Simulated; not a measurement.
# BH− (doublet): correlated methods under varied settings

What do other methods and options give for BH− (doublet) at this geometry, and how long do they take?

The runs use an electronic-structure code, Gaussian basis; the settings change from run to run.

20 further runs of the same task are left out: 2 for a known fault of the program, 9 that didn't finish, 9 set aside as unsound or not needed.

### Step 1. What is computed

The geometry is a PBE0/def2-TZVPD stationary point (not a proven minimum) of the parent state, kept for this charge and spin.

2 atoms, charge -1, spin multiplicity 2.

Atoms are counted from 1 here; the program's logs count them from 0.

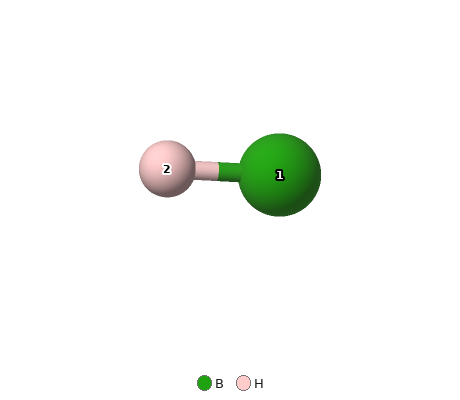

The structure; boron green, hydrogen pink; atoms are numbered from 1 in the order of the file.

### Step 2. MP2 on ROHF/def2-TZVP

in.yaml

```yaml
crystal:
  periodic: [false, false, false]
  atoms:
    - {symbol: B, position_ang: [0.000000, 0.000000, 0.000000]}
    - {symbol: H, position_ang: [0.000000, 0.000000, 1.205800]}
basis:
  gaussian: {orbitals: def2-TZVP}
total_charge: -1
magnetization: {spin_polarized: false, initial_magnetization: 1}
correlation: {method: mp2, electrons: valence}
```

Command:

```bash
$ dft run in.yaml --threads 1 --pin off --events-out ev --progress --plain --max-ram 2393MiB
```

Log:

```text
Functional definition: HF
  name "HF"
  cite "Fock, Z. Phys. 61, 126 (1930) doi:10.1007/BF01340294"
  parent pbe
  exchange = exact_x
  correlation = 0
242 factors; integrals over basis functions are off by at most 1.2e-3 eV
mean field evaluation 1: about -681.8906 eV, gradient 1.2e1 eV
mean field evaluation 2: about -681.8925 eV, gradient 1.2e1 eV
mean field evaluation 4: about -683.1218 eV, gradient 1.6e0 eV
mean field evaluation 8: about -683.1559 eV, gradient 7.6e-2 eV
mean field evaluation 16: about -683.1508 eV, gradient 9.9e-1 eV
mean field -683.15603052 eV, -25.1055210620 hartree, gradient 1.8e-6 eV, S^2 0.750000; 2 other end points of the search recorded, 0 dependent functions left out
mean field evaluation 32: about -683.2429 eV, gradient 1.3e-1 eV
mean field evaluation 64: about -683.3107 eV, gradient 6.8e-1 eV
1 core orbitals not correlated: weight in the atoms' cores, before any rotation towards them, 1.000 or more for the frozen orbitals, at most 0.000 for the correlated occupied ones
reference -683.15603052 eV, -25.1055210620 hartree; 3, 2 occupied and 33, 34 virtual orbitals, 242 factors
second order -2.34898911 eV of doubles, -0.05016214 eV of singles
Total energy: -685.55518177 eV, -25.1936882441 hartree
```

Run time: 2.2 s. Hardware: 1 thread of AMD EPYC, shared host.

### Step 3. MRCISD+Q(relaxed)(1,7)/def2-SVP

in.yaml

```yaml
crystal:
  periodic: [false, false, false]
  atoms:
    - {symbol: B, position_ang: [0.000000, 0.000000, 0.000000]}
    - {symbol: H, position_ang: [0.000000, 0.000000, 1.205800]}
basis:
  gaussian: {orbitals: def2-SVP, point_charges: [{charge: 1.00, position_ang: [3.762, -0.782, -0.225]}]}
total_charge: -1
magnetization: {spin_polarized: false, initial_magnetization: 1}
correlation: {method: fic_mrcisd_q_relaxed, electrons: outside_noble_gas, active_space: {window: {electrons: 1, orbitals: 7}}}
```

Same command.

Log:

```text
Functional definition: HF
  name "HF"
  cite "Fock, Z. Phys. 61, 126 (1930) doi:10.1007/BF01340294"
  parent pbe
  exchange = exact_x
  correlation = 0
197 factors; integrals over basis functions are off by at most 1.2e-3 eV
mean field evaluation 1: about -685.2503 eV, gradient 1.0e1 eV
mean field evaluation 2: about -685.2517 eV, gradient 1.0e1 eV
mean field evaluation 4: about -686.0841 eV, gradient 1.1e0 eV
mean field evaluation 8: about -686.1093 eV, gradient 8.5e-3 eV
mean field evaluation 16: about -686.1063 eV, gradient 3.7e-1 eV
mean field evaluation 32: about -685.7329 eV, gradient 6.5e-1 eV
mean field -686.10925245 eV, -25.2140499661 hartree, gradient 2.0e-6 eV, S^2 0.750000; 5 other end points of the search recorded, 0 dependent functions left out
reference -686.10925245 eV, -25.2140499661 hartree; 4, 3 occupied and 15, 16 virtual orbitals, 197 factors
state -686.10925245 eV, -25.2140499661 hartree
contracted CI cycle   1: correlation 0.00000000 eV, 0.0000000000 hartree, residual 1.10e1 eV
contracted CI cycle   2: correlation -2.22403466 eV, -0.0817317664 hartree, residual 1.99e0 eV
contracted CI cycle   3: correlation -2.34709328 eV, -0.0862540873 hartree, residual 7.83e-1 eV
contracted CI cycle   4: correlation -2.36902959 eV, -0.0870602317 hartree, residual 3.45e-1 eV
contracted CI cycle   5: correlation -2.37369406 eV, -0.0872316476 hartree, residual 1.56e-1 eV
contracted CI cycle   6: correlation -2.37453217 eV, -0.0872624479 hartree, residual 6.58e-2 eV
contracted CI cycle   7: correlation -2.37468273 eV, -0.0872679807 hartree, residual 3.07e-2 eV
contracted CI cycle   8: correlation -2.37471461 eV, -0.0872691523 hartree, residual 1.30e-2 eV
contracted CI cycle   9: correlation -2.37471944 eV, -0.0872693298 hartree, residual 3.66e-3 eV
contracted CI cycle  10: correlation -2.37471978 eV, -0.0872693421 hartree, residual 9.97e-4 eV
state -686.10925245 eV, -25.2140499661 hartree; corrected -688.64619703 eV, -25.3072809599 hartree
WARN: 6 active orbitals are nearly empty or full. The corrections depend on them more than the energy does, and are more stable in an active space without them
Total energy: -688.64619703 eV, -25.3072809599 hartree
```

Wall time 3 s (1 thread of AMD EPYC, shared host).

From the report: 7 determinants; active occupations 1.00, 0.00, 0.00, 0.00, 0.00, 0.00, 0.00. The report marks this result as in doubt.

### Step 4. CCSDT(Q)/B on ROHF/6-31G*

in.yaml

```yaml
crystal:
  periodic: [false, false, false]
  atoms:
    - {symbol: B, position_ang: [0.000000, 0.000000, 0.000000]}
    - {symbol: H, position_ang: [0.000000, 0.000000, 1.205800]}
basis:
  gaussian: {orbitals: "6-31G*", fitting: {mean_field: def2-universal-jkfit}}
total_charge: -1
magnetization: {spin_polarized: false, initial_magnetization: 1}
correlation: {method: ccsdt_q_b, electrons: outside_noble_gas}
output: {forces: true}
```

Same command.

Log:

```text
Functional definition: HF
  name "HF"
  cite "Fock, Z. Phys. 61, 126 (1930) doi:10.1007/BF01340294"
  parent pbe
  exchange = exact_x
  correlation = 0
93 factors; integrals over basis functions are off by at most 7.7e-2 eV
mean field evaluation 1: about -681.1947 eV, gradient 9.6e0 eV
mean field evaluation 2: about -681.7523 eV, gradient 2.8e0 eV
mean field evaluation 4: about -681.7958 eV, gradient 8.2e-2 eV
mean field evaluation 8: about -681.7523 eV, gradient 2.8e0 eV
mean field evaluation 16: about -681.7940 eV, gradient 4.1e-1 eV
mean field evaluation 32: about -678.9960 eV, gradient 6.2e-2 eV
mean field -681.79583539 eV, -25.0555348129 hartree, gradient 2.2e-6 eV, S^2 0.750000; 3 other end points of the search recorded, 0 dependent functions left out
mean field evaluation 64: about -681.6996 eV, gradient 2.3e0 eV
determinant -681.79583539 eV, -25.0555348129 hartree, with singles and doubles -683.97606091 eV, -25.1356566229 hartree
determinant -678.99608593 eV, -24.9526459177 hartree, with singles and doubles -681.19023955 eV, -25.0332795761 hartree
1 core orbitals not correlated: weight in the atoms' cores, before any rotation towards them, 1.000 or more for the frozen orbitals, at most 0.000 for the correlated occupied ones
reference -681.79583539 eV, -25.0555348129 hartree; 3, 2 occupied and 13, 14 virtual orbitals, 93 factors
second order -1.58211049 eV of doubles, -0.04700308 eV of singles
cycle   1  -1.98262528 eV  change   -3.5e-1 eV  update   5.7e-2
cycle   2  -2.20523328 eV  change   -2.2e-1 eV  update   2.9e-2
cycle   3  -2.23618453 eV  change   -3.1e-2 eV  update   1.1e-2
cycle   4  -2.23903981 eV  change   -2.9e-3 eV  update   3.8e-3
cycle   5  -2.23740951 eV  change    1.6e-3 eV  update   1.7e-3
cycle   6  -2.23835589 eV  change   -9.5e-4 eV  update   5.9e-4
cycle   7  -2.23839734 eV  change   -4.1e-5 eV  update   1.2e-4
cycle   8  -2.23827233 eV  change    1.3e-4 eV  update   3.6e-5
cycle   9  -2.23829410 eV  change   -2.2e-5 eV  update   1.5e-5
cycle  10  -2.23829734 eV  change   -3.2e-6 eV  update   7.3e-6
cycle  11  -2.23829692 eV  change    4.3e-7 eV  update   3.1e-6
cycle  12  -2.23829635 eV  change    5.6e-7 eV  update   9.0e-7
cycle  13  -2.23829707 eV  change   -7.2e-7 eV  update   2.7e-7
cycle  14  -2.23829698 eV  change    9.3e-8 eV  update   9.6e-8
perturbative correction -0.00053389 eV, -0.0000196199 hartree
the calculation of the forces begins
Total energy: -684.03466626 eV, -25.1378103297 hartree
Atom 0 at     0.000000     0.000000     0.000000 Å, force    -0.000000     0.000000    -1.690562 eV/Å
Atom 1 at     0.000000     0.000000     1.205800 Å, force     0.000000    -0.000000     1.690562 eV/Å
Dipole moment:    -0.000000     0.000000     0.365938 e Å
```

Wall time 11 s (1 thread of AMD EPYC, shared host).

From the report: correlation -2.2388 eV; T1 0.017; largest double amplitude 0.15.

### Step 5. CCSD(T) on UHF/STO-3G

in.yaml

```yaml
crystal:
  periodic: [false, false, false]
  atoms:
    - {symbol: B, position_ang: [0.000000, 0.000000, 0.000000]}
    - {symbol: H, position_ang: [0.000000, 0.000000, 1.205800]}
basis:
  gaussian: {orbitals: STO-3G}
total_charge: -1
magnetization: {spin_polarized: true, initial_magnetization: 1}
correlation: {method: ccsd_t, electrons: outside_noble_gas}
output: {forces: true}
```

Launched as before.

Log:

```text
Functional definition: HF
  name "HF"
  cite "Fock, Z. Phys. 61, 126 (1930) doi:10.1007/BF01340294"
  parent pbe
  exchange = exact_x
  correlation = 0
72 factors; integrals over basis functions are off by at most 9.2e-7 eV
mean field evaluation 1: about -666.4718 eV, gradient 3.7e0 eV
mean field evaluation 2: about -666.4799 eV, gradient 3.7e0 eV
mean field evaluation 4: about -666.6165 eV, gradient 2.5e-1 eV
mean field evaluation 8: about -666.6174 eV, gradient 4.2e-6 eV
mean field evaluation 16: about -666.7450 eV, gradient 1.0e-5 eV
mean field evaluation 32: about -666.6126 eV, gradient 1.4e-1 eV
mean field evaluation 64: about -666.7446 eV, gradient 5.0e-2 eV
mean field evaluation 96: about -664.2367 eV, gradient 1.2e0 eV
mean field evaluation 128: about -662.5304 eV, gradient 1.5e-2 eV
mean field evaluation 160: about -664.2176 eV, gradient 1.6e0 eV
mean field -666.74499841 eV, -24.5024267556 hartree, gradient 1.3e-6 eV, S^2 1.113786; 7 other end points of the search recorded, 0 dependent functions left out
determinant -666.74499841 eV, -24.5024267556 hartree, with singles and doubles -667.57858659 eV, -24.5330605561 hartree
determinant -664.24983244 eV, -24.4107310976 hartree, with singles and doubles -666.51095362 eV, -24.4938257682 hartree
determinant -663.61524090 eV, -24.3874102887 hartree, with singles and doubles -667.30517395 eV, -24.5230128271 hartree
determinant -666.74499841 eV, -24.5024267556 hartree, with singles and doubles -667.58583587 eV, -24.5333269623 hartree
determinant -663.61524090 eV, -24.3874102887 hartree, with singles and doubles -667.30371355 eV, -24.5229591581 hartree
determinant -666.61735725 eV, -24.4977360296 hartree, with singles and doubles -667.58577065 eV, -24.5333245654 hartree
determinant -666.61735725 eV, -24.4977360296 hartree, with singles and doubles -667.58635852 eV, -24.5333461693 hartree
1 core orbitals not correlated: weight in the atoms' cores, before any rotation towards them, 1.000 or more for the frozen orbitals, at most 0.000 for the correlated occupied ones
reference -666.61735725 eV, -24.4977360296 hartree; 3, 2 occupied and 2, 3 virtual orbitals, 72 factors
second order -0.51472598 eV of doubles, -0.00000000 eV of singles
cycle   1  -0.96900143 eV  change   -1.7e-7 eV  update   4.6e-7
perturbative correction -0.00050970 eV, -0.0000187313 hartree
the calculation of the forces begins
Total energy: -667.58686839 eV, -24.5333649068 hartree
Atom 0 at     0.000000     0.000000     0.000000 Å, force    -0.000000    -0.000000    -1.842998 eV/Å
Atom 1 at     0.000000     0.000000     1.205800 Å, force    -0.000000    -0.000000     1.842998 eV/Å
Dipole moment:     0.000000    -0.000000     0.197432 e Å
```

Wall time 2.4 s (1 thread of AMD EPYC, shared host).

From the report: ⟨S²⟩ of the determinant 0.753 (pure doublet: 0.75); correlation -0.9695 eV; T1 0.006; largest double amplitude 0.17.

### Step 6. MP2 on UHF/aug-cc-pVDZ

in.yaml

```yaml
crystal:
  periodic: [false, false, false]
  atoms:
    - {symbol: B, position_ang: [0.000000, 0.000000, 0.000000]}
    - {symbol: H, position_ang: [0.000000, 0.000000, 1.205800]}
basis:
  gaussian: {orbitals: aug-cc-pVDZ}
total_charge: -1
magnetization: {spin_polarized: true, initial_magnetization: 1}
correlation: {method: mp2, electrons: outside_noble_gas}
scf: {lower_state_search: light}
output: {forces: true}
```

Same command.

Log:

```text
Functional definition: HF
  name "HF"
  cite "Fock, Z. Phys. 61, 126 (1930) doi:10.1007/BF01340294"
  parent pbe
  exchange = exact_x
  correlation = 0
315 factors; integrals over basis functions are off by at most 3.6e-4 eV
mean field evaluation 1: about -680.8187 eV, gradient 1.1e1 eV
mean field evaluation 2: about -680.8191 eV, gradient 1.1e1 eV
mean field evaluation 4: about -683.1813 eV, gradient 1.7e0 eV
mean field evaluation 8: about -683.2921 eV, gradient 1.6e-1 eV
mean field evaluation 16: about -683.3747 eV, gradient 1.3e-1 eV
mean field evaluation 32: about -683.1923 eV, gradient 1.1e0 eV
mean field evaluation 64: about -681.9333 eV, gradient 1.1e-6 eV
mean field evaluation 96: about -683.3317 eV, gradient 1.1e0 eV
mean field evaluation 128: about -683.2946 eV, gradient 4.0e-4 eV
mean field evaluation 160: about -680.8178 eV, gradient 1.1e1 eV
mean field -683.37524428 eV, -25.1135770188 hartree, gradient 5.8e-6 eV, S^2 1.123748; 17 other end points of the search recorded, 0 dependent functions left out
1 core orbitals not correlated: weight in the atoms' cores, before any rotation towards them, 1.000 or more for the frozen orbitals, at most 0.000 for the correlated occupied ones
reference -683.37524428 eV, -25.1135770188 hartree; 3, 2 occupied and 28, 29 virtual orbitals, 315 factors
second order -1.89673878 eV of doubles, -0.00000000 eV of singles
the calculation of the forces begins
Total energy: -685.27198306 eV, -25.1832808835 hartree
Atom 0 at     0.000000     0.000000     0.000000 Å, force     0.000000     0.000000    -1.164919 eV/Å
Atom 1 at     0.000000     0.000000     1.205800 Å, force    -0.000000    -0.000000     1.164919 eV/Å
Dipole moment:     0.000000     0.037296     0.554487 e Å
```

Run time: 4.3 s. Hardware: 1 thread of AMD EPYC, shared host.

From the report: ⟨S²⟩ of the determinant 1.124 (pure doublet: 0.75).

(Part 1 of 2 ends here.)
